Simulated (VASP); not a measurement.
# Magnetic order in a calculation of Tb

Tb in the hexagonal space group P6₃/mmc. Collinear spins, r²SCAN+U in VASP. Red arrows stand for moments up, blue ones for moments down; the arrows' direction in space is only a way to draw them. Thin lines mark a cell that repeats in the calculation.

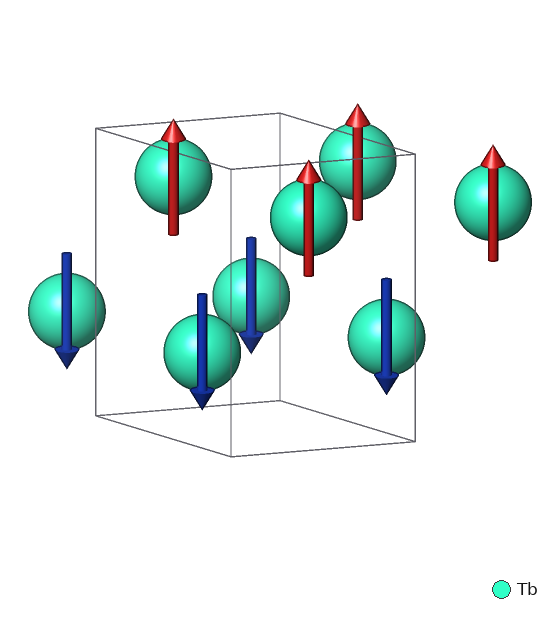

The Tb atoms carry 6.08 μB each, as VASP attributes them to the atoms. Counted once each, as many moments point up as down, so the order is antiferromagnetic; the picture shows some atoms more than once. Seen from any one Tb atom, all six Tb at 3.53 Å are antiparallel; all six Tb at 3.60 Å are parallel; all six Tb at 5.04 Å are antiparallel. Whether this order is the lowest in energy takes runs of other orders to tell.

Run time: 5.3 min on 1 MPI rank of Intel Xeon Platinum 8259CL at 2.50GHz (Skylake/Cascade Lake), shared host (VASP, SCF and DOS, r2SCAN+U, spin-polarised, Tb, 2 atoms, k-mesh 6×6×3, cutoff 410 eV).
